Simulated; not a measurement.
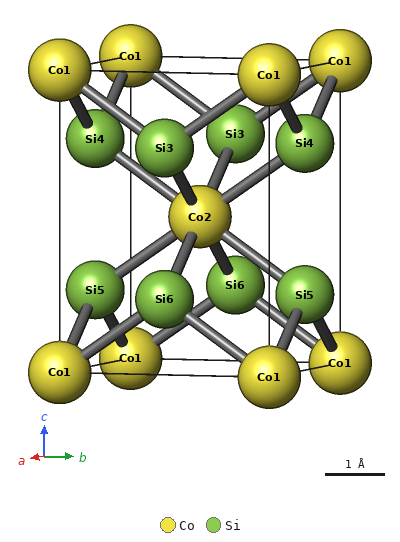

**Figure 1.** The input geometry (ball-and-stick view of the cell of the calculation, seen at an oblique angle; atoms are numbered from 1 in the order of the input).

**CoSi$_{2}$: single-point calculation**

The run: single-point calculation of CoSi$_{2}$ (6 atoms in the cell). Method and program: DFT, PBEsol, plane waves, PAW, no spin polarisation.

The structure derives from an entry of the Crystallography Open Database. Figures and captions count atoms from 1; the log counts them from 0 in places.

**Input**
```yaml
crystal:
  lattice:
    - [2.6960977706, 2.6960977706, 0.0]
    - [-2.6960977706, 2.6960977706, 0.0]
    - [0.0, 0.0, 5.2243457967]
  atoms:
    - { symbol: Co, position: [0.0, 0.0, 0.0] }
    - { symbol: Co, position: [0.5, 0.5, 0.5] }
    - { symbol: Si, position: [0.0, 0.5, 0.75] }
    - { symbol: Si, position: [0.5, 0.0, 0.75] }
    - { symbol: Si, position: [0.5, 0.0, 0.25] }
    - { symbol: Si, position: [0.0, 0.5, 0.25] }
basis:
  ecutwfc: 420
kpoints:
  mp_grid: { grid: [10, 10, 8] }
hamiltonian:
  xc: pbesol
scf:
  occupations: { method: gaussian, width: 0.1 }
  mixing: { preconditioner: kerker_dos }
output:
  forces: true
  eigenvalues: true
  stress: true
```

Hardware: 1 thread of Arm Neoverse V1, 24 GiB of memory available, shared host.

Command:
```bash
dft run input.yaml --threads 1 --pin off --max-ram 2560MiB --backend cpu --events-out ev --progress --plain --runs-dir out
```

**What the program printed**
```
Engine: dft, aarch64-unknown-linux-gnu
Pseudopotentials: kind: paw
Pseudopotential: Co, paw, valence charge 17, recommended cutoff 420 eV (normal), Co.paw
Pseudopotential: Si, paw, valence charge 4, recommended cutoff 420 eV (normal), Si.paw
Functional definition: PBEsol
  exchange = pbesol_x
  correlation = pbesol_c
Crystal: 6 atoms, lattice volume = 75.951 Å³
Basis set: ecut = 420 eV, 1497 PW (Γ), exchange–correlation on 54×54×72 points (8 copies of the dense FFT grid, shifted against one another)
Bands: 31, of which v1, the nominal top of the filled ones, is band 25 counted from 1 (24 counted from 0)
Symmetry: 32 space group operations
Space group: I4/mmm (ITA 139), of the structure as read, at distance tolerance 4.2e-5 Å
k-points: 105 of 800
Non-local potential: Co, projectors of the file, l = 0: 3, l = 1: 2, l = 2: 3, l = 3: 1
Non-local potential: Si, projectors of the file, l = 0: 2, l = 1: 2, l = 2: 2
PAW form: soft (Blöchl's): semilocal exchange-correlation on the pseudo side does not see the compensation charge
PAW frozen core: Co, regenerated for the run's functional, and the local potential with it (the file was generated under x = pbe(κ = 0.804, μ = 0.2195149727645171), c = pbe(β = 0.06672455060314922))
PAW frozen core: Si, regenerated for the run's functional, and the local potential with it (the file was generated under x = pbe(κ = 0.804, μ = 0.2195149727645171), c = pbe(β = 0.06672455060314922))
PAW one-centre angular grid: Co, 590 points (default); XC on 64 Gauss nodes
PAW one-centre angular grid: Si, 110 points (default); XC on 64 Gauss nodes
Initial density: superposition of atomic densities (neutral atoms: chi_scale 0, normalization atom), corrected by the library's trained network
Initial wavefunctions: pseudopotential atomic-orbital guess
Functional: x = pbesol(κ = 0.804, μ = 0.12345679012345678), c = pbesol(β = 0.046)
SCF iter   1: F=—  HF=-12675.438642 eV  |F-HF|=—  |Δ(HF+E_count)|=         —  Δρ=1.77e-2  dr2=1.65e-1  ethr=1.77e-3  ⟨swp⟩=6.0  Hψ=14297  notcnv=0  defer=9
SCF iter   2: F=—  HF=-12675.472246 eV  |F-HF|=—  |Δ(HF+E_count)|=   3.36e-2  Δρ=3.12e-2  dr2=4.88e-1  ethr=3.29e-4  ⟨swp⟩=2.9  Hψ=7039  notcnv=0  defer=132  recentre
SCF iter   3: F=—  HF=-12675.421897 eV  |F-HF|=—  |Δ(HF+E_count)|=   5.03e-2  Δρ=2.15e-3  dr2=4.08e-3  ethr=3.29e-4  ⟨swp⟩=2.0  Hψ=4772  notcnv=0  defer=132
SCF iter   4: F=—  HF=-12675.422903 eV  |F-HF|=—  |Δ(HF+E_count)|=   1.01e-3  Δρ=3.60e-3  dr2=6.97e-3  ethr=8.16e-6  ⟨swp⟩=2.0  Hψ=5246  notcnv=0  defer=131
SCF iter   5: F=—  HF=-12675.422281 eV  |F-HF|=—  |Δ(HF+E_count)|=   6.22e-4  Δρ=4.85e-4  dr2=1.10e-4  ethr=8.16e-6  ⟨swp⟩=2.0  Hψ=4158  notcnv=0  defer=131
SCF iter   6: F=—  HF=-12675.422287 eV  |F-HF|=—  |Δ(HF+E_count)|=   6.47e-6  Δρ=2.81e-4  dr2=3.78e-5  ethr=2.21e-7  ⟨swp⟩=1.4  Hψ=3726  notcnv=0  defer=130
SCF iter   7: F=—  HF=-12675.422262 eV  |F-HF|=—  |Δ(HF+E_count)|=   2.58e-5  Δρ=7.12e-5  dr2=2.58e-6  ethr=7.55e-8  ⟨swp⟩=2.0  Hψ=3975  notcnv=0  defer=119
SCF iter   8: F=—  HF=-12675.422261 eV  |F-HF|=—  |Δ(HF+E_count)|=   1.78e-7  Δρ=1.92e-5  dr2=1.98e-7  ethr=5.16e-9  ⟨swp⟩=1.3  Hψ=3320  notcnv=0  defer=119
SCF iter   9: F=-12675.422261 eV  HF=-12675.422261 eV  |F-HF|=6.91e-11  |Δ(HF+E_count)|=   1.52e-8  Δρ=6.85e-7  dr2=1.87e-10  ethr=2.00e-10  ⟨swp⟩=8.7  Hψ=12959  notcnv=0
SCF 1 converged in 9 iterations: F = -12675.422261 eV  dr2 = 1.87e-10
  greatest PAW one-centre occupation: 1.000 electrons in one spin orbital (limit 2), on the Co atom at site 1 (counted from 0), in its partial waves of l = 1
SCF converged after 9 iterations
Free energy (F): -12675.422261 eV
Harris-Foulkes:  -12675.422261 eV  (|F-HF|=6.91e-11)
Internal energy: -12675.411810 eV  (E = F + TS)
E sigma→0 (E₀):  -12675.417036 eV
Entropy (-TS):   -0.010451 eV (-1.742 meV/atom)
Fermi energy:    12.944331 eV
--- Per-component energies (eV) ---
  E_band       = -562.847953
  E_kinetic    = 1097.179147
  E_local      = -8168.068057  (includes V_loc(G=0)·N_el)
  E_nonlocal   = 1007.218441
  E_hartree    = 3551.067062
  E_xc         = -544.846398
  E_vxc        = -610.711377  (∫ρ·V_xc dr)
  E_paw        = -4963.375281  (= ΣΔE_a)
  E_vpaw       = -990.599394  (= ΣTr[D̂ρ^β])
  E_aug_tail   = 0.000152  (compensation charges beyond the density's cutoff)
  E_ewald      = -4655.089957
  E_core_change = 0.503081  (= ΣΔE_core)
  E_smearing   = -0.010451  (= −TS)
  E_closure    = 0.000000  (closes the sum)
  Σ components = -12675.422261   (vs F -12675.422261, Δ=0.00e0)
--- Forces (eV/Å), atoms counted from 1 ---
  atom   1  Co    -0.00000000     0.00000000     0.00000000
  atom   2  Co    -0.00000000    -0.00000000     0.00000000
  atom   3  Si     0.00000000    -0.00000000    -0.00000000
  atom   4  Si     0.00000000    -0.00000000    -0.00000000
  atom   5  Si     0.00000000    -0.00000000    -0.00000000
  atom   6  Si     0.00000000    -0.00000000    -0.00000000
  max |Σ_I F_I| component: 2.22e-16 eV/Å
--- Stress (GPa, compression-positive) ---
       -3.630466       0.000000       0.000000
        0.000000      -3.630466       0.000000
        0.000000       0.000000      -0.014217
  P = ⅓ Tr σ = -2.4250 GPa (-24.250 kbar)
--- Band table (eV; the first three rows and the last of 105) ---
  k-point 0: bands = ["-81.5060", "-81.5060", "-44.9796", "-44.9796", "-44.9785", "-44.9785", "-44.9365", "-44.9338", "-0.2599", "4.2075", "5.6856", "6.2359", "8.7217", "8.8804", "8.8804", "9.1450", "9.1450", "10.9475", "10.9926", "10.9926", "11.0764", "11.0984", "11.5901", "13.8604", "14.4608", "15.7522", "16.1728", "16.2589", "16.2589", "16.5987", "16.5999"]
  k-point 1: bands = ["-81.5060", "-81.5060", "-44.9795", "-44.9795", "-44.9785", "-44.9785", "-44.9364", "-44.9339", "-0.1761", "3.5820", "6.3012", "6.4058", "8.5685", "8.8787", "8.8787", "9.1118", "9.1118", "10.9704", "11.0310", "11.1144", "11.1144", "11.1707", "11.5640", "13.9418", "14.4537", "15.2835", "15.2835", "15.7668", "16.3282", "16.3779", "17.6881"]
  k-point 2: bands = ["-81.5060", "-81.5060", "-44.9794", "-44.9794", "-44.9786", "-44.9786", "-44.9361", "-44.9342", "0.0745", "2.6459", "6.4944", "7.5998", "8.1818", "8.8770", "8.8770", "9.0375", "9.0375", "10.8169", "11.0364", "11.4528", "11.4528", "11.4698", "11.4904", "14.1035", "14.2761", "14.2761", "14.4319", "15.4882", "15.8195", "17.0010", "17.2781"]
  k-point 104: bands = ["-81.5059", "-81.5059", "-44.9802", "-44.9802", "-44.9802", "-44.9802", "-44.9348", "-44.9348", "4.7390", "4.7390", "4.7390", "4.7390", "6.8610", "6.8610", "6.9719", "6.9719", "10.6892", "10.6892", "10.6892", "10.6892", "10.8604", "10.8604", "11.4497", "11.4497", "12.3360", "12.3360", "16.8213", "16.8213", "16.8213", "16.8213", "19.0112"]
```

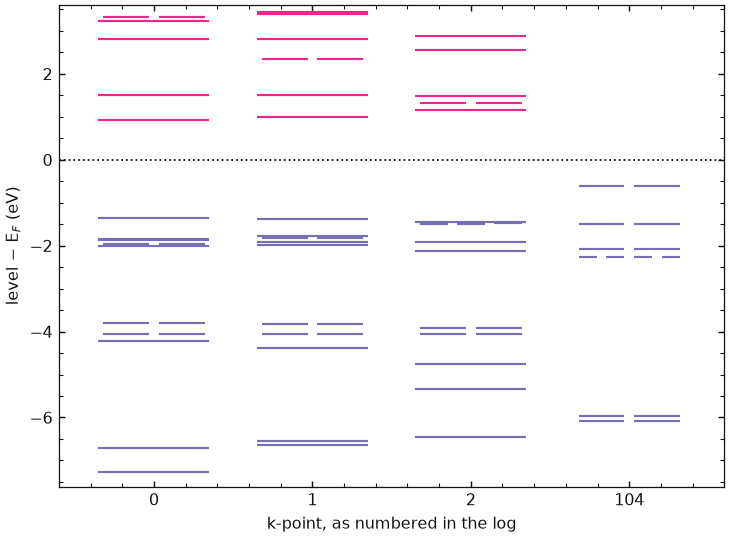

**Figure 2.** Kohn–Sham levels near the Fermi level (dotted) at the few k-points that the log prints; levels within 0.02 eV of each other stand side by side. The system is metallic on the full mesh.

**Key numbers**

- outcome: converged
- space group (tolerance 0.01 Å): I4/mmm (139)
- electrons treated: 50
- free energy: −12675.4223 eV
- Fermi energy: 12.944 eV
- gap on the k-point mesh: none (metallic)
- pressure: −2.43 GPa
- largest force (length of the vector): under 0.001 eV/Å
- wall time: 18 s
- peak memory: 0.45 GiB

**Remarks**

Settings chosen away from the usual ones: scf.mixing.preconditioner set to kerker_dos. The run has no spin polarisation, so a magnetic state may lie lower.
